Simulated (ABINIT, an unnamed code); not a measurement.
# Hf (Hafnium): heat capacity C_V against temperature, fitted and tested on a withheld row

System: Hf (Hafnium), 2 Hf in the cell, space group P6_3/mmc. Cell as run: a = 3.163, b = 3.163, c = 5.010 Å, angles 90.0, 90.0, 120.0°, 2 atoms.

Method: DFT PBEsol, scalar-relativistic, plane waves, PseudoDojo norm-conserving pseudopotentials (ABINIT 10.8.3). Settings shared by all rows: cutoff 25 Ha, 12×12×6 k-mesh, nonlocal form Legendre, Gaussian occupations, smearing width 0.01 Ha, 3×3×2 q-mesh, DOS mesh 16×16×9. The base run prints -0.54 GPa, mostly the error of a finite basis; the relaxation, with a smoothed and higher cutoff, had brought the cell to rest. These are harmonic frequencies at zero temperature: anharmonic shifts and linewidths and thermal expansion are left out. Spin-orbit coupling is left out, which can matter for the heavy elements here. Electron-phonon sums were run after this but are left out, since no second program bore their λ out within 30 %; a λ that a log prints is not taken as a result. The cutoff lies under the value recommended for these files.

Harmonic thermodynamic functions per atom, summed over the density of states scaled to three modes an atom; melting is ignored.

The table, with one value held back:

```csv
temperature (K),heat capacity C_V (J/mol-atom/K)
0,0.00
50,13.09
100,20.78
200,23.79
300,24.42
400,24.65
500,24.75
600,24.81
700,24.85
800,24.87
900,24.88
1000,?
```

Q: Choose a law, fit it, and give the withheld heat capacity C_V (temperature = 1000 K).

**Law.** At high temperature the harmonic heat capacity approaches 3R as C_V = 3R (1 − Θ²/20T² + b/T⁴), a parabola in 1/T², with Θ the second-moment Debye temperature. Only rows above 0.85 × 3R are used. In symbols, C_V = c0 + c1 w + c2 w², w = 10⁴/T², with heat capacity C_V in J/mol-atom/K.

**Fit.** Least squares on 8 rows gives c0 = 24.9426, c1 = -4.7612 and c2 = 0.60196.

```csv
temperature (K),w,computed,fit,computed − fit
200,0.25,23.79,23.790,0.000
300,0.11111,24.42,24.421,-0.001
400,0.0625,24.65,24.647,0.003
500,0.04,24.75,24.753,-0.003
600,0.027778,24.81,24.811,-0.001
700,0.020408,24.85,24.846,0.004
800,0.015625,24.87,24.868,0.002
900,0.012346,24.88,24.884,-0.004
```

The intercept, 24.94, stands against 3R = 24.94 J/(mol K). From the linear term, Θ = √(−20 × 10⁴ c1 / c0) = 195 K.

**Prediction.** At temperature = 1000 K, w = 0.01, so the law predicts 24.895 J/mol-atom/K. The computed value is 24.90 J/mol-atom/K, within one unit of its last digit of the prediction. The row lies beyond the fitted rows, so this is an extrapolation. The miss is of the size of the rounding of the printed values.

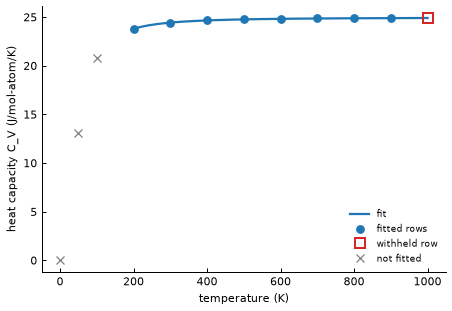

The rows, the fitted law and the withheld row.

Measured cost of this study's runs, whether or not they are used above (ABINIT, PBEsol, Hf, 2 atoms, k-mesh 12×12×6, cutoff 25 Ha), on shared hosts:

| run | q-mesh | hardware | wall time |
| --- | --- | --- | --- |
| single point | – | 8 MPI ranks of Arm Neoverse V2 | 12 s |
| phonons by linear response | 3×3×2 | 8 MPI ranks of Arm Neoverse V2 | 20 min |
| phonon density of states | 3×3×2 | 1 thread of Arm Neoverse V2 | 0.57 s |

Each time is that of one step. Some steps read the files of earlier runs, which need not all be listed here.

[Host names and launcher messages were left out of these logs when they were recorded.]

[Logs are printed without paths, hosts, clocks, repeated set-up lines and the standing remarks that a program may print on its own settings, such as how far it seeks lower states.]

[Hosts, paths, dates, database ids (printed as entryN), source tags and the programs' standing remarks are cut or masked in the printed files.]
